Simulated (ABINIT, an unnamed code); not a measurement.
# RbHO (P2_1/m): Bethe-Salpeter spectra with ABINIT, part 2 of 3

Aim: follow the lowest exciton of RbHO (P2_1/m) as the mesh is refined.

ABINIT 10.8.3 and the unnamed code; LDA and many-body steps on it, plane waves. Known limits of the many-body steps: not at the basis limit; no spin-orbit coupling; coarse k mesh; bindings not settled in the k mesh.

So far. Step 5 (Excitons): The lowest state lies at 3.965 eV, 1.611 eV under the direct gap. Step 6 (Triplet (no exchange term)): The lowest triplet lies at 3.917 eV; without spin-orbit coupling triplets are dark, so no spectrum is read.

## Step 7: Beyond Tamm-Dancoff

Level of this step: Bethe-Salpeter equation on LDA with a scissors shift, plane waves, norm-conserving pseudopotentials (ABINIT).

Input file run.abi:

```
acell 3*1.0 Angstrom
rprim 
  4.172359117500 0.000000000000 0.000000000000
  0.000000000000 4.156202050000 0.000000000000
  -1.455681873500 0.000000000000 5.771725941300
ntypat 3
znucl 37 1 8
natom 6
typat 1 1 2 2 3 3
xred 
  0.173336760000 0.250000000000 0.288281310000
  0.826663240000 0.750000000000 0.711718690000
  0.477848900000 0.250000000000 0.922349690000
  0.522151100000 0.750000000000 0.077650310000
  0.329041530000 0.250000000000 0.769892590000
  0.670958470000 0.750000000000 0.230107410000
pp_dirpath "pseudos"
pseudos "Rb.upf, H.upf, O.upf"
ecut 36
ngkpt 2 2 2
nshiftk 1
shiftk 0 0 0
kptopt 1
chksymbreak 0
istwfk *1
occopt 1
irdwfk 1
optdriver 99
bs_calctype 1
mbpt_sciss 2.513 eV
bs_loband 13
nband 19
bs_exchange_term 1
bs_coulomb_term 11
bs_coupling 1
bs_algorithm 1
bs_freq_mesh 0 10 0.1 eV
zcut 0.15 eV
ecuteps 3.6
ecutwfn 18
inclvkb 2
irdscr 1
indata_prefix "in"
outdata_prefix "out"
tmpdata_prefix "tmp"
```

The run is started by

```sh
> OMP_NUM_THREADS=1 mpirun -n 4 abinit run.abi > log
```

Numbers of over 12 decimals in the logs are rounded to 6 here.

Output:

```text
.Version 10.8.3 of ABINIT. v10.8.2 released Aug 2026.

 Symmetries : space group P2_1/m (# 11); Bravais mP (primitive monocl.)
[... echo of the input left out ...]
== DATASET  1 ==================================================================
-   mpi_nproc: 4, omp_nthreads: 1 (-1 if OMP is not activated)

--- !DatasetInfo
iteration_state: {dtset: 1, }
dimensions: {natom: 6, nkpt: 8, mband: 19, nsppol: 1, nspinor: 1, nspden: 1, mpw: 2483, }
cutoff_energies: {ecut:  18.0, pawecutdg:  -1.0, }
electrons: {nelect:   3.20000000E+01, charge:   0.00000000E+00, occopt:   1.00000000E+00, tsmear:   1.00000000E-02, }

 Exciton: Calculation of dielectric properties by solving the Bethe-Salpeter equation
 in frequency domain and reciprocal space on a transitions basis set.
 Based on a program developed by L. Reining, V. Olevano, F. Sottile,
 S. Albrecht, and G. Onida. Incorporated in ABINIT by M. Giantomassi.

.Using double precision arithmetic ; gwpc =  8

[... cell and pseudopotentials left out ...]
--------------------------------------------------------------------------------

 ==== K-mesh for the wavefunctions ====
 Number of points in the irreducible wedge :     8
[... list of points left out ...]
 Together with  4 symmetry operations and time-reversal symmetry
 yields     8 points in the full Brillouin Zone.

 ==== Q-mesh for the screening function ====
 Number of points in the irreducible wedge :     8
[... list of points left out ...]
 Together with  4 symmetry operations and time-reversal symmetry
 yields     8 points in the full Brillouin Zone.

 vcoul_init : cutoff-mode = AUXILIARY_FUNCTION
 q-points for optical limit:   1
     1)      0.000010    0.000020    0.000030
 setmesh: FFT mesh size selected  =    24x   24x   32
[...]
q = (  0.000000  1.250016  0.000000) [r.l.u.]
 q = (  0.000000  0.000000  1.735900) [r.l.u.]
 q = (  1.254876  0.000000 -0.437810) [r.l.u.]
 q = (  0.000000  1.250016  0.000000) [r.l.u.]
 q = (  0.000000  0.000000  1.735900) [r.l.u.]
 Number of electrons calculated from density =   31.9808; Expected =   32.0000
 average of density, n =  0.047349
 r_s =    1.7147
 omega_plasma =   20.9899 [eV]

. Writing resonant excitonic Hamiltonian on file out_BSR; file size=   0.00 [Gb].
. Writing coupling excitonic Hamiltonian on file out_BSC; file size=   0.00 [Gb].
. Direct diagonalization of the full excitonic Hamiltonian, Matrix size= 192
. Using LAPACK sequential version to solve FHv = ev with H positive definite.
 First excitonic eigenvalue:    3.99 [eV].
 Last  excitonic eigenvalue:    9.28 [eV].

 GW  direct gap       5.58  0.00 [eV]
 EXC direct gap       3.99  0.00 [eV]
 EXC binding energy   1.59  0.00 [eV]

 Excitonic eigenvalues up to the GW energy gap [eV]
 97 (  3.99  0.00)
 98 (  4.10  0.00)
 99 (  4.30  0.00)
100 (  4.33  0.00)

 Macroscopic dielectric function:
 omega [eV] <KS_RPA_nlf>  <GW_RPA_nlf>  <BSE>
   0.0000   1.6089   0.0000   1.3913   0.0000   1.5424   0.0000
   0.1000   1.6092   0.0011   1.3913   0.0002   1.5426   0.0007
   0.2000   1.6103   0.0021   1.3916   0.0005   1.5433   0.0014
[...]
0.8000   1.6325   0.0094   1.3964   0.0020   1.5578   0.0060
   0.9000   1.6392   0.0109   1.3978   0.0022   1.5620   0.0069

 Writing KS-RPA macroscopic dielectric function without local fields to file: out_RPA_NLF_MDF
 Writing GW-RPA macroscopic dielectric function without local fields to file: out_GW_NLF_MDF
 Writing EXC Macroscopic dielectric function to file: out_EXC_MDF

== END DATASET(S) ==============================================================
================================================================================

 -outvars: echo values of variables after computation  --------
           etotal      0.0000000000E+00
            nband          19
             nkpt           8
          spgroup          11
 [... the other variables as echoed above ...]

 Calculation completed.
```

Numbers from this step:

```yaml
direct_gap_of_the_transition_levels: 5.575 eV
transitions_in_the_window: 96
lowest_state: 3.99 eV
binding_of_the_lowest_state_below_the_direct_gap: 1.585 eV
coulomb_term_of_one_mesh_cell: 1.739 eV
```

The binding is 0.91 times the screened Coulomb term of one mesh cell (1.74 eV), so it is not shown settled.

The lowest state lies at 3.990 eV, 1.585 eV under the direct gap.

The ε₂ has structure finer than the step of the table below, so its rows give means over 0.5 eV, whole bins alone (the curve runs from 0 to 10 eV). Peaks (eV: height): BSE 4.00: 2.82, 6.20: 1.18, 8.40: 0.765; no electron-hole interaction 5.60: 1.76, 7.10: 1.03, 8.10: 1.64, 9.10: 1.15, 9.80: 1.04; Kohn-Sham, no shift 3.10: 1.73, 4.60: 1.06, 5.60: 1.64, 6.60: 1.15, 7.30: 1.03.

Mean over the three Cartesian directions of q; broadening 0.15 eV; transition window only. Limits: finite bands, cutoff and mesh; no spin-orbit coupling; coarse k mesh; exciton not shown settled in the k mesh. Table of ε₂ by photon energy; means over each step:

```csv
photon energy (eV),BSE,no electron-hole interaction,"Kohn-Sham, no shift"
0.5,0.00376,0.00124,0.00580
1.0,0.00816,0.00259,0.0132
1.5,0.0142,0.00412,0.0255
2.0,0.0238,0.00603,0.0536
2.5,0.0425,0.00859,0.176
3.0,0.0922,0.0122,1.19
3.5,0.367,0.0181,0.903
4.0,2.09,0.0292,0.218
4.5,1.17,0.0558,0.667
5.0,0.232,0.171,0.817
5.5,0.507,1.16,1.35
6.0,0.931,0.937,0.954
6.5,0.875,0.221,0.950
7.0,0.784,0.653,0.874
7.5,0.448,0.817,0.653
8.0,0.620,1.34,0.240
8.5,0.588,0.969,0.0657
9.0,0.175,0.949,0.0300
9.5,0.0703,0.874,0.0189
```

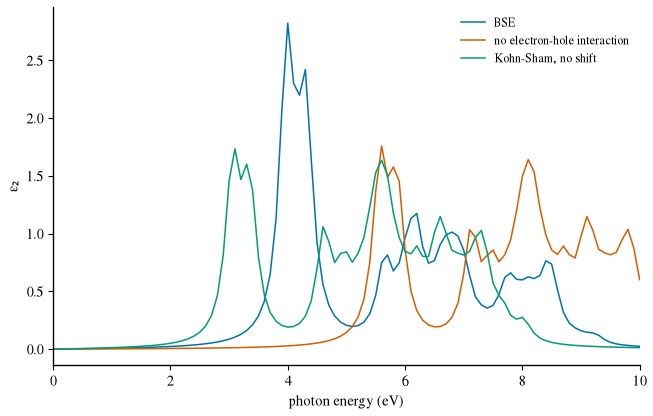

ε₂ against photon energy.

## Step 8: Dielectric constant by perturbation theory

This step: unnamed code; DFT, LDA, linear response to an electric field, plane waves, PAW.

The response to a uniform field gives ε∞, a yardstick for the screening that GW builds on its mesh.

Input file input.yaml:

```yaml
crystal:
  lattice:
    - [4.1723591175, 0.0, 0.0]
    - [0.0, 4.15620205, 0.0]
    - [-1.4556818735, 0.0, 5.7717259413]
  atoms:
    - { symbol: Rb, position: [0.17333676, 0.25, 0.28828131] }
    - { symbol: Rb, position: [0.82666324, 0.75, 0.71171869] }
    - { symbol: H, position: [0.4778489, 0.25, 0.92234969] }
    - { symbol: H, position: [0.5221511, 0.75, 0.07765031] }
    - { symbol: O, position: [0.32904153, 0.25, 0.76989259] }
    - { symbol: O, position: [0.67095847, 0.75, 0.23010741] }
kpoints:
  mp_grid: { grid: [6, 6, 4] }
hamiltonian:
  xc: lda
scf:
  occupations: { method: fixed }
dielectric: {}
```

The run is started by

```sh
> dft run input.yaml --threads 4 --pin off --max-ram 7372MiB --backend cpu --events-out ev --progress --plain --runs-dir out
```

Output:

```text
Engine: dft, x86_64-unknown-linux-gnu
Pseudopotentials: kind: paw
Pseudopotential: Rb, paw, valence charge 9, recommended cutoff 420 eV (normal), Rb.paw
Pseudopotential: H, paw, valence charge 1, recommended cutoff 420 eV (normal), H.paw
Pseudopotential: O, paw, valence charge 6, recommended cutoff 420 eV (normal), O.paw
Functional definition: SPW92
  exchange = slater_x
  correlation = pw_c
[...]
site 2:
[...]
site 3:
[...]
site 4:
[...]
0.08955    0.00000   -1.30302
    site 5:
        -1.42420    0.00000    0.10241
         0.00000   -1.59083    0.00000
         0.08955    0.00000   -1.30302
  Z* charge neutrality: 1.744e-3 e pre-enforcement
  solved inside a basis spanned on kpoints, on 6×6×4 k-points, its susceptibility summed on 10×10×8: ε∞ is read to err by 6.0e-3, Z* by 1.0e-2 e (field_mesh: kpoints solves on kpoints); Z* is corrected for what the basis lacks
[key lines of the parts left out:]
SCF converged after 9 iterations
Free energy (F): -7486.106075 eV
Fermi energy:    2.981401 eV
```

Elapsed: 17 s, on 4 threads; peak memory 1 GiB.

The field response gives a mean ε∞ of 2.57, which the model screening below takes as its input.

## Step 9: Model screening

This step: ABINIT 10.8.3; Bethe-Salpeter equation on LDA with a scissors shift, plane waves, norm-conserving pseudopotentials.

Edit run.abi of step 7 so:

```diff
@@ -30,9 +30,9 @@
 mbpt_sciss 2.513 eV
-bs_loband 13
-nband 19
+bs_loband 11
+nband 22
 bs_exchange_term 1
-bs_coulomb_term 11
-bs_coupling 1
-bs_algorithm 1
-bs_freq_mesh 0 10 0.1 eV
+bs_coulomb_term 21
+bs_coupling 0
+bs_algorithm 2
+bs_freq_mesh 0 12 0.1 eV
 zcut 0.15 eV
@@ -41,3 +41,6 @@
 inclvkb 2
-irdscr 1
+mdf_epsinf 2.56
+irdden 1
+bs_haydock_niter 300
+bs_haydock_tol -0.02 0
 indata_prefix "in"
```

The run is started by

```sh
> OMP_NUM_THREADS=1 mpirun -n 4 abinit run.abi > log
```

Output:

```text
.Version 10.8.3 of ABINIT. v10.8.2 released Aug 2026.

 Symmetries : space group P2_1/m (# 11); Bravais mP (primitive monocl.)
[... echo of the input left out ...]
== DATASET  1 ==================================================================
-   mpi_nproc: 4, omp_nthreads: 1 (-1 if OMP is not activated)

--- !DatasetInfo
iteration_state: {dtset: 1, }
dimensions: {natom: 6, nkpt: 8, mband: 22, nsppol: 1, nspinor: 1, nspden: 1, mpw: 2483, }
cutoff_energies: {ecut:  18.0, pawecutdg:  -1.0, }
[...]
0.1000   1.9452   0.0012   1.6516   0.0003   1.8812   0.0009
   0.2000   1.9464   0.0024   1.6519   0.0006   1.8821   0.0017
[...]
0.8000   1.9715   0.0106   1.6580   0.0025   1.8999   0.0073
   0.9000   1.9790   0.0122   1.6598   0.0028   1.9051   0.0084

== END DATASET(S) ==============================================================
================================================================================

 -outvars: echo values of variables after computation  --------
           etotal      0.0000000000E+00
            nband          22
             nkpt           8
          spgroup          11
 [... the other variables as echoed above ...]

 Calculation completed.
```

Numbers from this step:

```
direct gap of the transition levels : 5.575 eV
transitions in the window           : 288
Coulomb term of one mesh cell       : 1.718 eV
```

## Step 10: Empty states on the mesh, 4×4×2 mesh, 34 bands

This step: DFT, LDA, plane waves, norm-conserving pseudopotentials.

Edit run.abi of step 9 so:

```diff
@@ -19,28 +19,15 @@
 ecut 36
-ngkpt 2 2 2
+ngkpt 4 4 2
 nshiftk 1
-shiftk 0 0 0
-kptopt 1
+shiftk 0.11 0.21 0.31
+kptopt 3
 chksymbreak 0
+iscf -2
+irdden 1
 istwfk *1
-occopt 1
-irdwfk 1
-optdriver 99
-bs_calctype 1
-mbpt_sciss 2.513 eV
-bs_loband 11
-nband 22
-bs_exchange_term 1
-bs_coulomb_term 21
-bs_coupling 0
-bs_algorithm 2
-bs_freq_mesh 0 12 0.1 eV
-zcut 0.15 eV
-ecuteps 3.6
-ecutwfn 18
-inclvkb 2
-mdf_epsinf 2.56
-irdden 1
-bs_haydock_niter 300
-bs_haydock_tol -0.02 0
+nband 34
+nbdbuf 4
+tolwfr 1e-09
+nstep 60
+prtvol 0
 indata_prefix "in"
```

Output:

```text
.Version 10.8.3 of ABINIT. v10.8.2 released Aug 2026.

 Symmetries : space group P2_1/m (# 11); Bravais mP (primitive monocl.)
[... echo of the input left out ...]
== DATASET  1 ==================================================================
-   mpi_nproc: 4, omp_nthreads: 1 (-1 if OMP is not activated)

--- !DatasetInfo
iteration_state: {dtset: 1, }
dimensions: {natom: 6, nkpt: 32, mband: 34, nsppol: 1, nspinor: 1, nspden: 1, mpw: 6992, }
cutoff_energies: {ecut:  36.0, pawecutdg:  -1.0, }
[...]
0.11317    0.18096    0.23552    0.24547    0.26727    0.28819    0.30172    0.34513
   0.35985    0.37517    0.38100    0.39221    0.41572    0.44753    0.50471    0.52859
   0.57593    0.59627
 prteigrs : prtvol=0 or 1, do not print more k-points.

== END DATASET(S) ==============================================================
================================================================================

 -outvars: echo values of variables after computation  --------
            nband          34
             nkpt          32
          spgroup          11
 [... the other variables as echoed above ...]

 Calculation completed.
```

Numbers from this step:

```yaml
gap: 3.385 eV
k_of_the_valence_top: 0.0275, 0.0525, -0.345
k_of_the_conduction_bottom: 0.0275, 0.0525, 0.155
least_direct_gap: 3.417 eV
k_points_computed: 32
lowest_point_of_the_top_converged_band_above_the_valence_top: 12.33 eV
```

On this mesh the gap is 3.385 eV.

## Step 11: Denser, shifted k mesh (4×4×2)

This step: Bethe-Salpeter equation on LDA with a scissors shift, plane waves, norm-conserving pseudopotentials.

Edit run.abi of step 10 so:

```diff
@@ -24,10 +24,23 @@
 chksymbreak 0
-iscf -2
+istwfk *1
+occopt 1
+irdwfk 1
+optdriver 99
+bs_calctype 1
+mbpt_sciss 2.513 eV
+bs_loband 11
+nband 22
+bs_exchange_term 1
+bs_coulomb_term 21
+bs_coupling 0
+bs_algorithm 2
+bs_freq_mesh 0 12 0.1 eV
+zcut 0.15 eV
+ecuteps 3
+ecutwfn 18
+inclvkb 2
+mdf_epsinf 2.56
 irdden 1
-istwfk *1
-nband 34
-nbdbuf 4
-tolwfr 1e-09
-nstep 60
-prtvol 0
+bs_haydock_niter 300
+bs_haydock_tol -0.02 0
 indata_prefix "in"
```

Output:

```text
.Version 10.8.3 of ABINIT. v10.8.2 released Aug 2026.

 Symmetries : space group P2_1/m (# 11); Bravais mP (primitive monocl.)
[... echo of the input left out ...]
== DATASET  1 ==================================================================
-   mpi_nproc: 4, omp_nthreads: 1 (-1 if OMP is not activated)

--- !DatasetInfo
iteration_state: {dtset: 1, }
dimensions: {natom: 6, nkpt: 32, mband: 22, nsppol: 1, nspinor: 1, nspden: 1, mpw: 2483, }
cutoff_energies: {ecut:  18.0, pawecutdg:  -1.0, }
[...]
0.1000   1.7760   0.0006   1.5612   0.0002   1.7342   0.0005
   0.2000   1.7766   0.0013   1.5614   0.0004   1.7348   0.0010
[...]
0.8000   1.7896   0.0053   1.5656   0.0017   1.7454   0.0044
   0.9000   1.7934   0.0061   1.5668   0.0019   1.7485   0.0050

== END DATASET(S) ==============================================================
================================================================================

 -outvars: echo values of variables after computation  --------
           etotal      0.0000000000E+00
            nband          22
             nkpt          32
          spgroup          11
 [... the other variables as echoed above ...]

 Calculation completed.
```

This step gave:

| Item | Value |
| --- | --- |
| direct gap of the transition levels | 5.930 eV |
| transitions in the window | 1152 |
| Coulomb term of one mesh cell | 1.082 eV |

## Step 12: Empty states on the mesh, 4×4×4 mesh, 34 bands

This step: DFT, LDA, plane waves, norm-conserving pseudopotentials.

Edit run.abi of step 11 so:

```diff
@@ -19,3 +19,3 @@
 ecut 36
-ngkpt 4 4 2
+ngkpt 4 4 4
 nshiftk 1
@@ -24,23 +24,10 @@
 chksymbreak 0
+iscf -2
+irdden 1
 istwfk *1
-occopt 1
-irdwfk 1
-optdriver 99
-bs_calctype 1
-mbpt_sciss 2.513 eV
-bs_loband 11
-nband 22
-bs_exchange_term 1
-bs_coulomb_term 21
-bs_coupling 0
-bs_algorithm 2
-bs_freq_mesh 0 12 0.1 eV
-zcut 0.15 eV
-ecuteps 3
-ecutwfn 18
-inclvkb 2
-mdf_epsinf 2.56
-irdden 1
-bs_haydock_niter 300
-bs_haydock_tol -0.02 0
+nband 34
+nbdbuf 4
+tolwfr 1e-09
+nstep 60
+prtvol 0
 indata_prefix "in"
```

Output:

```text
.Version 10.8.3 of ABINIT. v10.8.2 released Aug 2026.

 Symmetries : space group P2_1/m (# 11); Bravais mP (primitive monocl.)
[... echo of the input left out ...]
== DATASET  1 ==================================================================
-   mpi_nproc: 4, omp_nthreads: 1 (-1 if OMP is not activated)

--- !DatasetInfo
iteration_state: {dtset: 1, }
dimensions: {natom: 6, nkpt: 64, mband: 34, nsppol: 1, nspinor: 1, nspden: 1, mpw: 6993, }
cutoff_energies: {ecut:  36.0, pawecutdg:  -1.0, }
[...]
0.10619    0.17905    0.24319    0.25278    0.26497    0.28915    0.29888    0.34620
   0.35058    0.36633    0.37828    0.38961    0.43550    0.46525    0.49042    0.52188
   0.57152    0.59280
 prteigrs : prtvol=0 or 1, do not print more k-points.

== END DATASET(S) ==============================================================
================================================================================

 -outvars: echo values of variables after computation  --------
            nband          34
             nkpt          64
          spgroup          11
 [... the other variables as echoed above ...]

 Calculation completed.
```

Numbers from this step:

```yaml
gap: 3.185 eV
k_of_the_valence_top: 0.0275, 0.0525, -0.4225
k_of_the_conduction_bottom: 0.0275, 0.0525, 0.0775
least_direct_gap: 3.241 eV
k_points_computed: 64
lowest_point_of_the_top_converged_band_above_the_valence_top: 12.03 eV
```

On this mesh the gap is 3.185 eV.

[end of part 2 of 3]

[Paths, hosts, dates, memory and timing lines, banners, echoed tables and standing remarks are left out of the program output.]

[Logs are printed without paths, hosts, clocks, repeated set-up lines and the standing remarks that a program may print on its own settings, such as how far it seeks lower states.]

[Runs of the session that timed out or met a known fault of the program may be left out.]

[Hosts, paths, dates, database ids (printed as entryN), source tags and the programs' standing remarks are cut or masked in the printed files.]

[G0W0 gaps are taken among the corrected bands and points alone; a level outside them can change the order at an edge.]

[Where the unnamed code stands beside ABINIT at settings called matched, ABINIT's density can come from a denser mesh and the files from another edition; pairs whose starting gaps differed by over 0.03 eV were left out, so agreement reads better than it is.]
